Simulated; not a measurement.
# Single-point calculation of Sr₂Zn₃As₂O₂ (charge +0.25)

- system: Sr₂Zn₃As₂O₂ (I4/mmm, 9 atoms in the cell, total charge +0.25)
- method: DFT r2SCAN, scalar-relativistic, plane waves, PAW, no spin polarisation

The structure derives from a Materials Project entry. Figures and captions count atoms from 1; the log counts them from 0 in places.

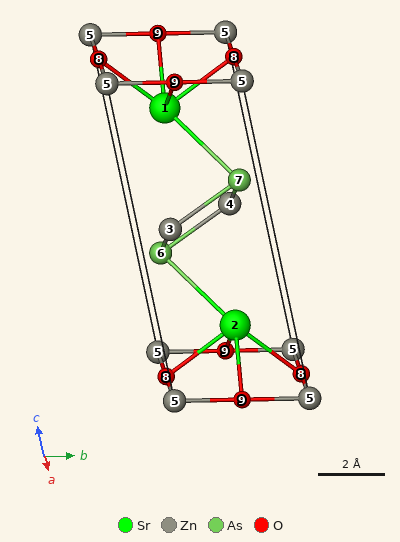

**Figure 1.** The structure as given in the input (ball-and-stick view of the cell of the calculation, seen at an oblique angle; atoms are numbered from 1 in the order of the input). An atom can appear more than once, as a periodic image.

Input file:
```yaml
crystal:
  lattice:
    - [0.0, -4.131915, 0.0]
    - [4.131915, 0.0, 0.0]
    - [-2.0659575, 2.0659575, 9.559843]
  atoms:
    - { symbol: Sr, position: [0.41495, 0.41495, 0.8299] }
    - { symbol: Sr, position: [0.58505, 0.58505, 0.1701] }
    - { symbol: Zn, position: [0.75, 0.25, 0.5] }
    - { symbol: Zn, position: [0.25, 0.75, 0.5] }
    - { symbol: Zn, position: [0.0, 0.0, 0.0] }
    - { symbol: As, position: [0.168345, 0.168345, 0.33669] }
    - { symbol: As, position: [0.831655, 0.831655, 0.66331] }
    - { symbol: O, position: [0.5, 0.0, 0.0] }
    - { symbol: O, position: [0.0, 0.5, 0.0] }
total_charge: 0.25
basis:
  ecutwfc: 500
  fft_grid_basis: typed
kpoints:
  mp_grid: { grid: [6, 6, 6] }
hamiltonian:
  xc: r2scan
  pseudopotentials: { kind: paw }
scf:
  occupations: { method: gaussian, width: 0.05 }
output:
  forces: true
  stress: true
  eigenvalues: true
  bader: true
  write_density: true
  volumetric_format: npy
```

Command:
```bash
dft run input.yaml --threads 2 --pin off --max-ram 4096MiB --backend cpu --events-out ev --progress --plain --runs-dir out
```

The program's output:
```
Engine: dft, aarch64-unknown-linux-gnu
Pseudopotentials: kind: paw
Pseudopotential: Sr, paw, valence charge 10, recommended cutoff 500 eV (meta_gga), Sr.paw
Pseudopotential: Zn, paw, valence charge 12, recommended cutoff 500 eV (meta_gga), Zn.paw
Pseudopotential: As, paw, valence charge 15, recommended cutoff 500 eV (meta_gga), As.paw
Pseudopotential: O, paw, valence charge 6, recommended cutoff 500 eV (meta_gga), O.paw
Functional definition: r2SCAN
  parameter k0 = 0.174
  parameter k1 = 0.065
  parameter a1 = 4.9479
  exchange = r2scan_x(k0 = k0, k1 = k1, a1 = a1)
  correlation = r2scan_c
Crystal: 9 atoms, lattice volume = 163.213 Å³
Basis set: ecut = 500 eV, 4171 PW (Γ), exchange–correlation on 128×128×300 points (64 copies of the dense FFT grid, shifted against one another)
Bands: 59, of which v1, the nominal top of the filled ones, is band 49 counted from 1 (48 counted from 0)
Symmetry: 16 space group operations
Space group: I4/mmm (ITA 139), of the structure as read, at distance tolerance 5.5e-5 Å
k-points: 30 of 216
Non-local potential: Sr, projectors of the file, l = 0: 3, l = 1: 2, l = 2: 2
Non-local potential: Zn, projectors of the file, l = 0: 2, l = 1: 2, l = 2: 3, l = 3: 1
Non-local potential: As, projectors of the file, l = 0: 2, l = 1: 2, l = 2: 3, l = 3: 1
Non-local potential: O, projectors of the file, l = 0: 2, l = 1: 2, l = 2: 1
PAW form: soft (Blöchl's): semilocal exchange-correlation on the pseudo side does not see the compensation charge
PAW frozen core: Sr, regenerated for the run's functional (the file was generated under x = pbe(κ = 0.804, μ = 0.2195149727645171), c = pbe(β = 0.06672455060314922))
PAW frozen core: Zn, regenerated for the run's functional (the file was generated under x = pbe(κ = 0.804, μ = 0.2195149727645171), c = pbe(β = 0.06672455060314922))
PAW frozen core: As, regenerated for the run's functional (the file was generated under x = pbe(κ = 0.804, μ = 0.2195149727645171), c = pbe(β = 0.06672455060314922))
PAW frozen core: O, regenerated for the run's functional (the file was generated under x = pbe(κ = 0.804, μ = 0.2195149727645171), c = pbe(β = 0.06672455060314922))
PAW one-centre angular grid: Sr, 302 points (default); XC on 160 Gauss nodes
PAW one-centre angular grid: Zn, 590 points (default); XC on 261 of its mesh's 2673 points in the sphere
PAW one-centre angular grid: As, 590 points (default); XC on 160 Gauss nodes
PAW one-centre angular grid: O, 302 points (default); XC on 160 Gauss nodes
Initial density: superposition of atomic densities (neutral atoms scaled as one to the charged cell's electrons: chi_scale 0, normalization atom), corrected by the library's trained network
Initial wavefunctions: pseudopotential atomic-orbital guess
Functional: x = r2scan, c = r2scan; τ floored in thin density (d = 2e-4 eV/Å³)
SCF iter   1: F=—  HF=-27964.104109 eV  |F-HF|=—  |Δ(HF+E_count)|=         —  Δρ=2.43e-2  dr2=7.14e-1  dr2_τ=1.40e-1  ethr=1.77e-3  ⟨swp⟩=9.6  Hψ=8758  notcnv=0  defer=18
preconditioner: auto → Kerker (q_TF=auto, 2.505 Å⁻¹)  [metal: Δε(μ)=0.018 eV  Ē_g=12.885 eV  σ=0.050 eV  W_gap=0.20  n_scr=42 (ndim 8)  ℏωp=25.0 eV  f_vac=0.000  D(μ)=2.39/eV (n_scr^D=12)]
SCF iter   2: F=—  HF=-27964.086340 eV  |F-HF|=—  |Δ(HF+E_count)|=   1.78e-2  Δρ=5.58e-3  dr2=1.30e-1  dr2_τ=4.77e-3  ethr=7.30e-4  ⟨swp⟩=2.3  Hψ=3064  notcnv=0  defer=132
SCF iter   3: F=—  HF=-27964.061657 eV  |F-HF|=—  |Δ(HF+E_count)|=   2.47e-2  Δρ=5.30e-3  dr2=9.20e-2  dr2_τ=6.53e-4  ethr=1.33e-4  ⟨swp⟩=2.1  Hψ=2618  notcnv=0  defer=132
SCF iter   4: F=—  HF=-27964.043487 eV  |F-HF|=—  |Δ(HF+E_count)|=   1.82e-2  Δρ=1.91e-3  dr2=3.94e-2  dr2_τ=3.15e-4  ethr=9.41e-5  ⟨swp⟩=2.0  Hψ=2841  notcnv=0  defer=130
SCF iter   5: F=—  HF=-27964.040479 eV  |F-HF|=—  |Δ(HF+E_count)|=   3.01e-3  Δρ=1.76e-3  dr2=1.20e-2  dr2_τ=1.97e-4  ethr=4.03e-5  ⟨swp⟩=1.5  Hψ=1864  notcnv=0  defer=130
SCF iter   6: F=—  HF=-27964.039708 eV  |F-HF|=—  |Δ(HF+E_count)|=   7.71e-4  Δρ=1.44e-3  dr2=8.10e-3  dr2_τ=3.67e-5  ethr=1.23e-5  ⟨swp⟩=2.0  Hψ=2347  notcnv=0  defer=130
SCF iter   7: F=—  HF=-27964.038372 eV  |F-HF|=—  |Δ(HF+E_count)|=   1.34e-3  Δρ=7.36e-4  dr2=7.22e-4  dr2_τ=1.10e-5  ethr=8.28e-6  ⟨swp⟩=2.1  Hψ=2293  notcnv=0  defer=130
SCF iter   8: F=—  HF=-27964.038553 eV  |F-HF|=—  |Δ(HF+E_count)|=   1.81e-4  Δρ=4.54e-4  dr2=8.90e-4  dr2_τ=3.19e-5  ethr=7.38e-7  ⟨swp⟩=2.0  Hψ=3207  notcnv=0  defer=132
SCF iter   9: F=—  HF=-27964.038449 eV  |F-HF|=—  |Δ(HF+E_count)|=   1.04e-4  Δρ=1.62e-4  dr2=1.03e-4  dr2_τ=5.08e-7  ethr=7.38e-7  ⟨swp⟩=2.8  Hψ=3067  notcnv=0  defer=132
SCF iter  10: F=—  HF=-27964.038451 eV  |F-HF|=—  |Δ(HF+E_count)|=   1.53e-6  Δρ=1.25e-4  dr2=5.23e-5  dr2_τ=1.28e-6  ethr=1.05e-7  ⟨swp⟩=1.5  Hψ=1676  notcnv=0  defer=132
SCF iter  11: F=—  HF=-27964.038450 eV  |F-HF|=—  |Δ(HF+E_count)|=   5.95e-7  Δρ=3.01e-5  dr2=1.78e-6  dr2_τ=4.77e-8  ethr=5.35e-8  ⟨swp⟩=1.9  Hψ=1687  notcnv=0  defer=132
SCF iter  12: F=—  HF=-27964.038450 eV  |F-HF|=—  |Δ(HF+E_count)|=   2.42e-8  Δρ=2.53e-5  dr2=6.11e-7  dr2_τ=8.39e-9  ethr=1.82e-9  ⟨swp⟩=2.0  Hψ=3042  notcnv=0  defer=132
SCF iter  13: F=—  HF=-27964.038450 eV  |F-HF|=—  |Δ(HF+E_count)|=   4.34e-7  Δρ=6.86e-6  dr2=1.32e-7  dr2_τ=6.12e-9  ethr=6.26e-10  ⟨swp⟩=2.0  Hψ=2464  notcnv=0  defer=132
SCF iter  14: F=-27964.038450 eV  HF=-27964.038450 eV  |F-HF|=2.78e-8  |Δ(HF+E_count)|=   2.78e-8  Δρ=3.31e-6  dr2=4.28e-8  dr2_τ=3.79e-10  ethr=1.02e-10  ⟨swp⟩=13.4  Hψ=8755  notcnv=0
SCF 1 converged in 14 iterations: F = -27964.038450 eV  dr2 = 4.28e-8
  greatest PAW one-centre occupation: 0.999 electrons in one spin orbital (limit 2), on the As atom at site 6 (counted from 0), in its partial waves of l = 2
```

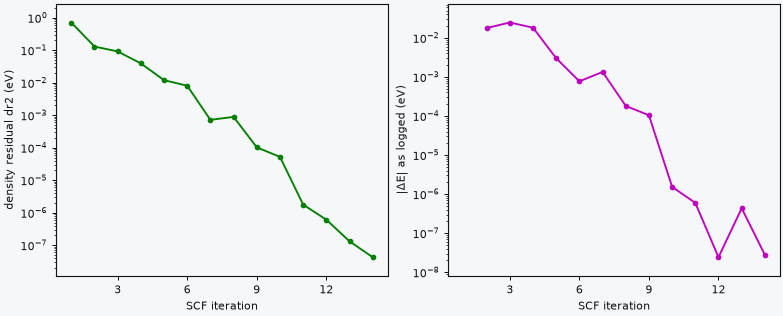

**Figure 2.** Convergence of the self-consistent field: density residual dr2 and size of the energy change against the SCF iteration. The residual falls almost steadily, with no more than small rises.

```
SCF converged after 14 iterations
Free energy (F): -27964.038450 eV
Harris-Foulkes:  -27964.038450 eV  (|F-HF|=2.78e-8)
Internal energy: -27964.034430 eV  (E = F + TS)
E sigma→0 (E₀):  -27964.036440 eV
Entropy (-TS):   -0.004019 eV (-0.447 meV/atom)
Fermi energy:    9.223166 eV
--- Per-component energies (eV) ---
  E_band       = -535.637008
  E_kinetic    = 1438.248496
  E_local      = -10855.317315  (includes V_loc(G=0)·N_el)
  E_nonlocal   = 1012.080722
  E_hartree    = 4832.963548
  E_xc         = -993.775379
  E_vxc        = -895.375147  (∫ρ·V_xc dr)
  E_paw        = -14998.155125  (= ΣΔE_a)
  E_vpaw       = -951.026102  (= ΣTr[D̂ρ^β])
  E_aug_tail   = 0.001930  (compensation charges beyond the density's cutoff)
  E_vtau       = 49.822794  (kinetic-family band-sum trace: ∫τ·v_τ [+ j·A + Jᵃ·Aᵃ] dr)
  E_ewald      = -8396.262682
  E_core_change = -3.818627  (= ΣΔE_core)
  E_smearing   = -0.004019  (= −TS)
  E_closure    = 0.000000  (closes the sum)
  E_deformation_potential = 4.069887  (in the stress; not in F)
  Σ components = -27964.038450   (vs F -27964.038450, Δ=0.00e0)
--- Forces (eV/Å), atoms counted from 1 ---
  atom   1  Sr    -0.00000000    -0.00000000     0.34275005
  atom   2  Sr     0.00000000    -0.00000000    -0.34275005
  atom   3  Zn     0.00000000     0.00000000     0.00000000
  atom   4  Zn    -0.00000000     0.00000000    -0.00000000
  atom   5  Zn    -0.00000000    -0.00000000     0.00000000
  atom   6  As     0.00000000     0.00000000     0.41482665
  atom   7  As    -0.00000000     0.00000000    -0.41482665
  atom   8  O     -0.00000000     0.00000000     0.00000000
  atom   9  O     -0.00000000     0.00000000    -0.00000000
  max |Σ_I F_I| component: 1.67e-16 eV/Å
--- Stress (GPa, compression-positive) ---
       -2.931369      -0.000000       0.000000
       -0.000000      -2.931369      -0.000000
        0.000000      -0.000000      -1.234257
  P = ⅓ Tr σ = -2.3657 GPa (-23.657 kbar)
--- Band table (eV; the first three rows and the last of 30) ---
  k-point 0: bands = ["-26.2863", "-26.2194", "-26.1621", "-26.1618", "-26.1591", "-26.1591", "-26.1587", "-26.1587", "-26.1583", "-26.1580", "-26.1493", "-26.1491", "-9.9270", "-8.5457", "-7.6777", "-7.6777", "-7.5685", "-7.5685", "-7.5192", "-7.3152", "-2.7145", "-1.6520", "1.6779", "1.7453", "1.7893", "1.7893", "1.8225", "2.1552", "2.1552", "2.2219", "2.3125", "2.5127", "3.1162", "3.2218", "3.2218", "3.4377", "3.9145", "4.9527", "4.9809", "4.9809", "5.5005", "6.6385", "7.1896", "7.1896", "7.3644", "7.3644", "8.8380", "9.3077", "9.3077", "10.5139", "10.5914", "11.4450", "12.2069", "12.7731", "14.2346", "14.6985", "14.6985", "15.3718", "15.4753"]
  k-point 1: bands = ["-26.2863", "-26.2194", "-26.1621", "-26.1618", "-26.1591", "-26.1591", "-26.1587", "-26.1587", "-26.1583", "-26.1580", "-26.1493", "-26.1491", "-9.9268", "-8.5458", "-7.6777", "-7.6777", "-7.5685", "-7.5685", "-7.5213", "-7.3131", "-2.7176", "-1.6475", "1.6779", "1.7448", "1.7894", "1.7894", "1.8235", "2.1552", "2.1552", "2.2219", "2.3125", "2.5127", "3.1378", "3.2218", "3.2218", "3.4377", "3.9145", "4.7302", "4.9807", "4.9807", "5.7909", "6.6388", "7.1377", "7.1377", "7.4270", "7.4270", "8.5507", "9.2947", "9.2947", "10.4796", "10.9038", "11.3883", "12.3248", "12.8509", "14.2244", "14.7051", "14.7051", "14.9955", "15.4798"]
  k-point 2: bands = ["-26.2863", "-26.2194", "-26.1621", "-26.1618", "-26.1591", "-26.1591", "-26.1587", "-26.1587", "-26.1583", "-26.1580", "-26.1494", "-26.1491", "-9.9266", "-8.5458", "-7.6777", "-7.6777", "-7.5685", "-7.5685", "-7.5255", "-7.3091", "-2.7235", "-1.6387", "1.6779", "1.7438", "1.7896", "1.7896", "1.8254", "2.1552", "2.1552", "2.2220", "2.3125", "2.5127", "3.1866", "3.2219", "3.2219", "3.4377", "3.9145", "4.4617", "4.9801", "4.9801", "6.2479", "6.6394", "7.0740", "7.0740", "7.5129", "7.5129", "8.0346", "9.2681", "9.2681", "10.4180", "11.1826", "11.6483", "12.5975", "12.7815", "14.3787", "14.4529", "14.7183", "14.7183", "15.3570"]
  k-point 29: bands = ["-26.2686", "-26.2117", "-26.1603", "-26.1603", "-26.1596", "-26.1596", "-26.1588", "-26.1588", "-26.1537", "-26.1490", "-26.1490", "-26.1482", "-9.4229", "-9.4228", "-8.0642", "-7.7439", "-7.7436", "-7.4514", "-7.0502", "-7.0499", "-1.4341", "-1.4171", "1.6930", "1.6930", "2.0644", "2.0644", "2.0965", "2.1072", "2.1073", "2.2245", "2.2265", "2.2265", "2.2576", "2.4344", "3.0077", "3.0452", "3.0452", "3.6816", "4.6073", "4.6095", "6.2617", "6.4740", "6.4837", "6.4912", "6.9244", "7.1626", "7.1643", "7.8735", "9.2285", "11.4059", "12.0969", "12.2904", "12.3544", "14.2871", "15.5269", "15.7794", "15.8029", "16.2166", "16.2517"]
--- Bader charges: 9 sites ---
  site symbol  charge [e]  shift [e]
     0     Sr      1.5493     0.0000
     1     Sr      1.5493     0.0000
     2     Zn      0.5167     0.0030
     3     Zn      0.5167     0.0030
     4     Zn      1.1917     0.0072
     5     As     -1.1428     0.0030
     6     As     -1.1428     0.0030
     7      O     -1.3940     0.0036
     8      O     -1.3940     0.0036
  estimated error of the sums over rays = 3.4e-4 e
```

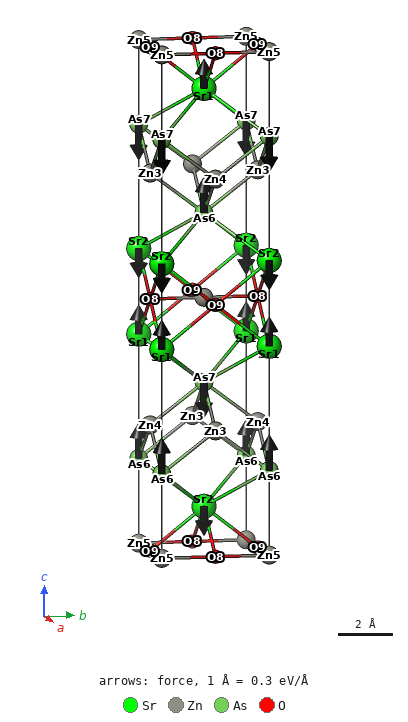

**Figure 3.** Forces on the atoms as black arrows (ball-and-stick view of the cell 2 times as large as that of the calculation, set on its symmetry axes, seen slightly off an axis; atoms are numbered from 1 in the order of the input). The largest act on As6, As7 (0.41 eV/Å); Sr1, Sr2 (0.34 eV/Å). The geometry is not a stationary point of this energy.

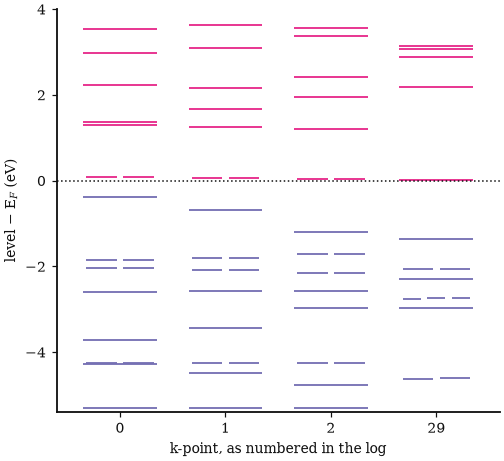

**Figure 4.** Kohn–Sham levels near the Fermi level (dotted) at the few k-points that the log prints; levels within 0.02 eV of each other stand side by side. The system is metallic on the full mesh.

Summary:

```json
{"quantity": "outcome", "value": "converged"}
{"quantity": "space group (tolerance 0.01 Å)", "value": "I4/mmm (139)"}
{"quantity": "electrons treated", "value": "97.750"}
{"quantity": "free energy", "value": "−27964.0384 eV"}
{"quantity": "Fermi energy", "value": "9.223 eV"}
{"quantity": "gap on the k-point mesh", "value": "none (metallic)"}
{"quantity": "pressure", "value": "−2.37 GPa"}
{"quantity": "largest force (length of the vector)", "value": "0.415 eV/Å"}
{"quantity": "hardware", "value": "2 threads of Arm Neoverse N1, 98 GiB of memory available, shared host"}
{"quantity": "wall time", "value": "93 s (CPU time 3.1 min)"}
{"quantity": "peak memory", "value": "0.9 GiB"}
```

Notes:

The cell is charged and computed with a neutralising background, so its energy and pressure depend on the cell and aren't those of a real crystal.
